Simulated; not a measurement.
## Single-point calculation, with input and output: HgPdF4 (charge −0.25) (part 1 of 2)

HgPdF4 (P2₁/c, 12 atoms in the cell, total charge −0.25), computed with DFT r2SCAN, scalar-relativistic, plane waves, PAW, spin-polarised.

The structure derives from a Materials Project entry. Figures and captions count atoms from 1; the log counts them from 0 in places.

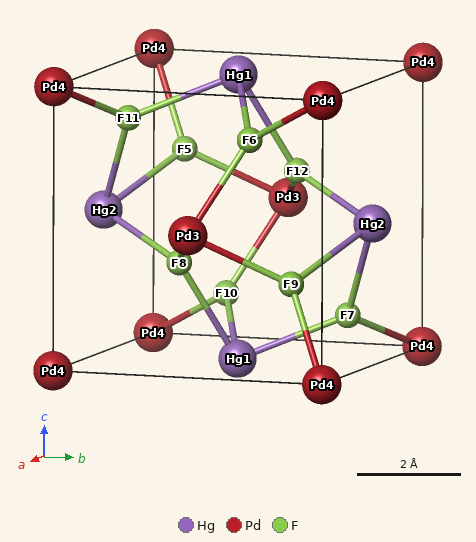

Fig. 1: The structure (ball-and-stick view of the cell of the calculation, seen slightly off an axis; atoms are numbered from 1 in the order of the input). Near neighbours in the crystal (not all of them lie inside the picture): Hg has 6 F at 2.31 to 2.39 Å; Pd has 6 F at 2.20 to 2.24 Å; F has 1 Hg at 2.39 Å and 2 Pd at 2.23 to 2.24 Å; F has 2 Hg at 2.31 to 2.35 Å and 1 Pd at 2.20 Å.

## Results in brief

| quantity | value |
| --- | --- |
| outcome | converged |
| space group (tolerance 0.01 Å) | P2₁/c (14) |
| electrons treated | 132.250 |
| free energy | −48097.7277 eV |
| Fermi energy | 8.003 eV |
| gap on the k-point mesh | none (metallic) |
| net moment of the cell | 3.90 μB |
| integrated absolute moment | 4.03 μB |
| pressure | −3.77 GPa |
| largest force (length of the vector) | 0.096 eV/Å |
| hardware | 4 threads of Arm Neoverse N1, 98 GiB of memory available, shared host |
| wall time | 5.2 min (CPU time 20 min) |
| peak memory | 2.3 GiB |

## Remarks

Warnings of the run: the state was not tested for a lower one. Spin–orbit coupling is left out, which matters for Hg.

## The input
```yaml
crystal:
  lattice:
    - [5.6374327544, 0.0, 0.0]
    - [0.0, 5.572675, 0.0]
    - [-0.051730019, 0.0, 5.5740489647]
  atoms:
    - { symbol: Hg, position: [0.5, 0.5, 0.0], spin: 0.01 }
    - { symbol: Hg, position: [0.5, 0.0, 0.5], spin: 0.01 }
    - { symbol: Pd, position: [0.0, 0.5, 0.5], spin: 1.44 }
    - { symbol: Pd, position: [0.0, 0.0, 0.0], spin: 1.44 }
    - { symbol: F, position: [0.15347, 0.171793, 0.675809], spin: 0.14 }
    - { symbol: F, position: [0.84653, 0.671793, 0.824191], spin: 0.14 }
    - { symbol: F, position: [0.329156, 0.84563, 0.146363], spin: 0.07 }
    - { symbol: F, position: [0.670844, 0.34563, 0.353637], spin: 0.07 }
    - { symbol: F, position: [0.84653, 0.828207, 0.324191], spin: 0.14 }
    - { symbol: F, position: [0.15347, 0.328207, 0.175809], spin: 0.14 }
    - { symbol: F, position: [0.670844, 0.15437, 0.853637], spin: 0.07 }
    - { symbol: F, position: [0.329156, 0.65437, 0.646363], spin: 0.07 }
magnetization:
  spin_polarized: true
total_charge: -0.25
basis:
  ecutwfc: 500
  fft_grid_basis: typed
kpoints:
  mp_grid: { grid: [6, 6, 6] }
hamiltonian:
  xc: r2scan
  pseudopotentials: { kind: paw }
scf:
  occupations: { method: gaussian, width: 0.05 }
output:
  forces: true
  stress: true
  eigenvalues: true
  bader: true
  write_density: true
  volumetric_format: npy
  populations: true
```

Run as:
```bash
dft run input.yaml --threads 4 --pin off --max-ram 8192MiB --backend cpu --events-out ev --progress --plain --runs-dir out
```

## Log
```
Engine: dft, aarch64-unknown-linux-gnu
Pseudopotentials: kind: paw
Pseudopotential: Hg, paw, valence charge 20, recommended cutoff 500 eV (meta_gga), Hg.paw
Pseudopotential: Pd, paw, valence charge 18, recommended cutoff 500 eV (meta_gga), Pd.paw
Pseudopotential: F, paw, valence charge 7, recommended cutoff 500 eV (meta_gga), F.paw
Functional definition: r2SCAN
  parameter k0 = 0.174
  parameter k1 = 0.065
  parameter a1 = 4.9479
  exchange = r2scan_x(k0 = k0, k1 = k1, a1 = a1)
  correlation = r2scan_c
Crystal: 12 atoms, lattice volume = 175.112 Å³
Basis set: ecut = 500 eV, 4437 PW (Γ), exchange–correlation on 180×180×180 points (64 copies of the dense FFT grid, shifted against one another)
Bands: 82, of which v1, the nominal top of the filled ones, is band 66 counted from 1 (65 counted from 0)
Symmetry: 4 space group operations
Space group: P21/c (ITA 14), of the structure as read, at distance tolerance 5.6e-5 Å
Magnetic group: BNS 14.75 (UNI 82), of the structure as read, at distance tolerance 5.6e-5 Å
k-points: 80 of 216
Non-local potential: Hg, projectors of the file, l = 0: 3, l = 1: 2, l = 2: 2, l = 3: 1
Non-local potential: Pd, projectors of the file, l = 0: 2, l = 1: 2, l = 2: 2, l = 3: 1
Non-local potential: F, projectors of the file, l = 0: 2, l = 1: 2, l = 2: 1
PAW form: soft (Blöchl's): semilocal exchange-correlation on the pseudo side does not see the compensation charge
PAW frozen core: Hg, regenerated for the run's functional (the file was generated under x = pbe(κ = 0.804, μ = 0.2195149727645171), c = pbe(β = 0.06672455060314922))
PAW frozen core: Pd, regenerated for the run's functional (the file was generated under x = pbe(κ = 0.804, μ = 0.2195149727645171), c = pbe(β = 0.06672455060314922))
PAW frozen core: F, regenerated for the run's functional (the file was generated under x = pbe(κ = 0.804, μ = 0.2195149727645171), c = pbe(β = 0.06672455060314922))
PAW one-centre angular grid: Hg, 590 points (default); XC on 160 Gauss nodes
PAW one-centre angular grid: Pd, 590 points (default); XC on 160 Gauss nodes
PAW one-centre angular grid: F, 302 points (default); XC on 160 Gauss nodes
Initial density: superposition of atomic densities (chi_scale 0.1, normalization cell, long waves kept (reshape's long-wave potential 0.25 eV rms))
Starting moments: Σ|m| = 3.74 μB on 12 of 12 sites
Initial wavefunctions: pseudopotential atomic-orbital guess
Functional: x = r2scan, c = r2scan; τ floored in thin density (d = 2e-4 eV/Å³)
SCF iter   1: F=—  HF=-48107.787845 eV  |F-HF|=—  |Δ(HF+E_count)|=         —  Δρ=8.63e-2 (↑8.11e-2 ↓8.63e-2)  dr2=4.33e1  dr2_τ=2.80e-1  dr2_m=7.65e-1  M=2.096 μB ∫|m|=2.261 μB  β_m=0.30  ethr=3.10e-3  ⟨swp⟩=6.1  Hψ=50520  notcnv=0  defer=12
preconditioner: auto → Kerker (q_TF=auto, 2.604 Å⁻¹)  [metal: Δε(μ)=0.006 eV  Ē_g=14.852 eV  σ=0.050 eV  W_gap=0.07  n_scr=56 (ndim 8)  ℏωp=28.1 eV  f_vac=0.106  D(μ)=5.75/eV (n_scr^D=32)]
spin=Collinear: Kerker preconditioning applied to the charge; magnetization (m = ρ↑ − ρ↓) channel mixes plain (no charge-response kernel on spin).
SCF iter   2: F=—  HF=-48100.213996 eV  |F-HF|=—  |Δ(HF+E_count)|=    7.57e0  Δρ=5.04e-2 (↑3.84e-2 ↓5.04e-2)  dr2=1.59e1  dr2_τ=1.57e-1  dr2_m=3.84e-1  M=2.868 μB ∫|m|=2.983 μB  β_m=0.30  ethr=3.10e-3  ⟨swp⟩=2.4  Hψ=23931  notcnv=0  defer=1608  κ⁻¹=1.0e0(r=1)
SCF iter   3: F=—  HF=-48097.470026 eV  |F-HF|=—  |Δ(HF+E_count)|=    2.74e0  Δρ=3.04e-2 (↑2.24e-2 ↓3.04e-2)  dr2=2.75e0  dr2_τ=9.56e-2  dr2_m=6.40e-1  M=3.917 μB ∫|m|=3.960 μB  β_m=1.00  ethr=3.10e-3  ⟨swp⟩=2.5  Hψ=23065  notcnv=0  defer=1597  κ⁻¹=1.0e-1(r=2)
SCF iter   4: F=—  HF=-48097.631009 eV  |F-HF|=—  |Δ(HF+E_count)|=   1.61e-1  Δρ=1.33e-2 (↑1.03e-2 ↓1.33e-2)  dr2=1.13e0  dr2_τ=1.58e-2  dr2_m=2.85e-2  M=3.994 μB ∫|m|=4.089 μB  β_m=0.30  ethr=2.08e-3  ⟨swp⟩=2.3  Hψ=23459  notcnv=0  defer=1610  κ⁻¹=1.7e-2(r=3)
SCF iter   5: F=—  HF=-48097.671792 eV  |F-HF|=—  |Δ(HF+E_count)|=   4.08e-2  Δρ=6.73e-3 (↑6.33e-3 ↓6.73e-3)  dr2=3.57e-1  dr2_τ=6.09e-3  dr2_m=1.29e-2  M=3.949 μB ∫|m|=4.056 μB  β_m=1.20  ethr=8.57e-4  ⟨swp⟩=3.2  Hψ=23667  notcnv=0  defer=1597
Mixer restart at iter 5: flushing history
spin-set hold released at iteration 5 (site moments contracting): the magnetisation degrees of freedom join the quasi-Newton model from the next iteration; the mixer history was flushed
SCF iter   6: F=—  HF=-48097.693547 eV  |F-HF|=—  |Δ(HF+E_count)|=   2.18e-2  Δρ=4.58e-3 (↑4.47e-3 ↓4.58e-3)  dr2=2.84e-1  dr2_τ=1.09e-3  dr2_m=1.07e-4  M=3.966 μB ∫|m|=4.084 μB  β_m=1.20  ethr=2.70e-4  ⟨swp⟩=2.0  Hψ=12280  notcnv=0  defer=1597  κ⁻¹=1.0e0(r=1)
SCF iter   7: F=—  HF=-48097.748383 eV  |F-HF|=—  |Δ(HF+E_count)|=   5.48e-2  Δρ=2.56e-3 (↑2.56e-3 ↓2.54e-3)  dr2=1.32e-1  dr2_τ=7.53e-4  dr2_m=7.03e-4  M=3.939 μB ∫|m|=4.065 μB  β_m=1.20  ethr=2.15e-4  ⟨swp⟩=2.0  Hψ=12430  notcnv=0  defer=1597  κ⁻¹=3.2e-1(r=2)
SCF iter   8: F=—  HF=-48097.716291 eV  |F-HF|=—  |Δ(HF+E_count)|=   3.21e-2  Δρ=1.78e-3 (↑1.78e-3 ↓1.73e-3)  dr2=3.57e-2  dr2_τ=2.26e-4  dr2_m=1.96e-4  M=3.920 μB ∫|m|=4.052 μB  β_m=1.20  ethr=1.00e-4  ⟨swp⟩=2.0  Hψ=26389  notcnv=0  defer=1611  κ⁻¹=3.8e-2(r=3)
SCF iter   9: F=—  HF=-48097.717597 eV  |F-HF|=—  |Δ(HF+E_count)|=   1.31e-3  Δρ=1.29e-3 (↑1.14e-3 ↓1.29e-3)  dr2=1.30e-2  dr2_τ=9.19e-5  dr2_m=2.40e-4  M=3.918 μB ∫|m|=4.049 μB  β_m=1.20  ethr=2.70e-5  ⟨swp⟩=1.6  Hψ=16167  notcnv=0  defer=1611  κ⁻¹=2.4e-2(r=4)
SCF iter  10: F=—  HF=-48097.723701 eV  |F-HF|=—  |Δ(HF+E_count)|=   6.10e-3  Δρ=8.43e-4 (↑8.43e-4 ↓7.91e-4)  dr2=4.23e-3  dr2_τ=5.04e-5  dr2_m=2.79e-5  M=3.905 μB ∫|m|=4.037 μB  β_m=1.20  ethr=9.81e-6  ⟨swp⟩=2.5  Hψ=20728  notcnv=0  defer=1611  κ⁻¹=1.1e-2(r=5)
SCF iter  11: F=—  HF=-48097.727552 eV  |F-HF|=—  |Δ(HF+E_count)|=   3.85e-3  Δρ=4.28e-4 (↑4.24e-4 ↓4.28e-4)  dr2=1.86e-3  dr2_τ=1.46e-5  dr2_m=5.27e-6  M=3.897 μB ∫|m|=4.029 μB  β_m=1.20  ethr=3.20e-6  ⟨swp⟩=2.7  Hψ=21317  notcnv=0  defer=1611  κ⁻¹=3.2e-3(r=6)
SCF iter  12: F=—  HF=-48097.727632 eV  |F-HF|=—  |Δ(HF+E_count)|=   7.98e-5  Δρ=2.76e-4 (↑2.76e-4 ↓2.60e-4)  dr2=8.32e-4  dr2_τ=5.51e-6  dr2_m=3.19e-6  M=3.896 μB ∫|m|=4.027 μB  β_m=1.20  ethr=1.41e-6  ⟨swp⟩=2.0  Hψ=17001  notcnv=0  defer=1611  κ⁻¹=7.1e-4(r=7)
SCF iter  13: F=—  HF=-48097.727593 eV  |F-HF|=—  |Δ(HF+E_count)|=   3.89e-5  Δρ=1.76e-4 (↑1.65e-4 ↓1.76e-4)  dr2=2.20e-4  dr2_τ=1.98e-6  dr2_m=1.42e-6  M=3.899 μB ∫|m|=4.029 μB  β_m=1.20  ethr=6.29e-7  ⟨swp⟩=2.1  Hψ=21512  notcnv=0  defer=1611  κ⁻¹=1.4e-4(r=8)
SCF iter  14: F=—  HF=-48097.727734 eV  |F-HF|=—  |Δ(HF+E_count)|=   1.41e-4  Δρ=1.28e-4 (↑1.27e-4 ↓1.28e-4)  dr2=1.13e-4  dr2_τ=1.01e-6  dr2_m=1.84e-7  M=3.899 μB ∫|m|=4.029 μB  β_m=1.20  ethr=1.66e-7  ⟨swp⟩=1.0  Hψ=11509  notcnv=0  defer=1611  κ⁻¹=1.0e-4(r=8)
SCF iter  15: F=—  HF=-48097.727793 eV  |F-HF|=—  |Δ(HF+E_count)|=   5.95e-5  Δρ=6.46e-5 (↑6.45e-5 ↓6.46e-5)  dr2=2.89e-5  dr2_τ=4.38e-7  dr2_m=1.79e-7  M=3.899 μB ∫|m|=4.029 μB  β_m=1.20  ethr=8.51e-8  ⟨swp⟩=2.9  Hψ=21351  notcnv=0  defer=1611  κ⁻¹=5.5e-5(r=8)
SCF iter  16: F=—  HF=-48097.727656 eV  |F-HF|=—  |Δ(HF+E_count)|=   1.38e-4  Δρ=4.25e-5 (↑4.01e-5 ↓4.25e-5)  dr2=8.69e-6  dr2_τ=2.04e-7  dr2_m=9.61e-8  M=3.899 μB ∫|m|=4.029 μB  β_m=1.20  ethr=2.19e-8  ⟨swp⟩=2.4  Hψ=21863  notcnv=0  defer=1611  κ⁻¹=2.0e-4(r=8)
SCF iter  17: F=—  HF=-48097.727660 eV  |F-HF|=—  |Δ(HF+E_count)|=   3.85e-6  Δρ=2.91e-5 (↑2.63e-5 ↓2.91e-5)  dr2=2.71e-6  dr2_τ=6.84e-8  dr2_m=3.50e-8  M=3.899 μB ∫|m|=4.029 μB  β_m=1.20  ethr=6.57e-9  ⟨swp⟩=2.4  Hψ=18489  notcnv=0  defer=1611  κ⁻¹=7.7e-5(r=8)
SCF iter  18: F=—  HF=-48097.727665 eV  |F-HF|=—  |Δ(HF+E_count)|=   5.43e-6  Δρ=1.13e-5 (↑1.13e-5 ↓1.03e-5)  dr2=5.03e-7  dr2_τ=1.28e-8  dr2_m=1.66e-8  M=3.899 μB ∫|m|=4.029 μB  β_m=1.20  ethr=2.05e-9  ⟨swp⟩=2.0  Hψ=21785  notcnv=0  defer=1611  κ⁻¹=1.7e-4(r=8)
SCF iter  19: F=—  HF=-48097.727665 eV  |F-HF|=—  |Δ(HF+E_count)|=   6.15e-8  Δρ=6.40e-6 (↑5.99e-6 ↓6.40e-6)  dr2=1.54e-7  dr2_τ=4.88e-9  dr2_m=2.00e-9  M=3.899 μB ∫|m|=4.029 μB  β_m=1.20  ethr=3.80e-10  ⟨swp⟩=2.0  Hψ=21719  notcnv=0  defer=1611  κ⁻¹=6.9e-5(r=8)
SCF iter  20: F=-48097.727665 eV  HF=-48097.727665 eV  |F-HF|=7.73e-8  |Δ(HF+E_count)|=   1.76e-7  Δρ=4.01e-6 (↑4.01e-6 ↓3.95e-6)  dr2=6.83e-8  dr2_τ=1.89e-9  dr2_m=9.91e-10  M=3.899 μB ∫|m|=4.029 μB  ethr=7.56e-11  ⟨swp⟩=10.5  Hψ=56492  notcnv=0
SCF 1 converged in 20 iterations: F = -48097.727665 eV  dr2 = 6.83e-8
  greatest PAW one-centre occupation: 1.004 electrons in one spin orbital (limit 2), on the Pd atom at site 3 (counted from 0), in its partial waves of l = 0
```

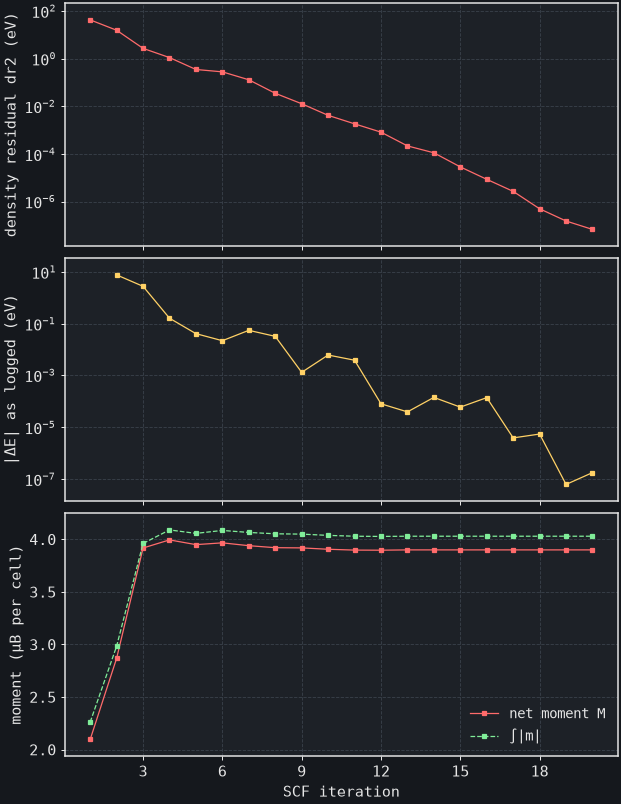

Fig. 2: Convergence of the self-consistent field: density residual dr2, size of the energy change and magnetic moment against the SCF iteration. The residual falls at every step. The net moment goes from 2.1 to 3.9 μB per cell.

```
this state was not tested for a lower state beside it, because the mixer in use, unlike msr1, does not test its closes by its own steps (another_mixer; see scf.mixing.algorithm and scf.lower_state_search)
SCF converged after 20 iterations
Magnetization: 3.8987 μB (68.0744 up, 64.1756 down)
Absolute magnetization: 4.0269 μB (∫|ρ↑−ρ↓|, with the PAW one-centre terms)
Spin contamination: 0.0228 ħ² per cell (⟨S²⟩ above its minimum at these occupations)
Per-site moments (μB) at R_I (Å): [(0.009723057988250816, 0.951224373352543), (0.009723057988250537, 0.951224373352543), (1.404226988883501, 0.9056994641463584), (1.4042269888835004, 0.9056994641463586), (0.13141330485756456, 0.9186622770163593), (0.1314133048575647, 0.9186622770163594), (0.06750784819145764, 0.9056994641463586), (0.06750784819145766, 0.9056994641463588), (0.13141330485756447, 0.918662277016359), (0.13141330485756472, 0.9186622770163593), (0.0675078481914577, 0.9056994641463588), (0.06750784819145751, 0.9056994641463584)]
Free energy (F): -48097.727665 eV
Harris-Foulkes:  -48097.727665 eV  (|F-HF|=7.73e-8)
Internal energy: -48097.722930 eV  (E = F + TS)
E sigma→0 (E₀):  -48097.725297 eV
Entropy (-TS):   -0.004735 eV (-0.395 meV/atom)
Fermi energy:    8.003223 eV
```
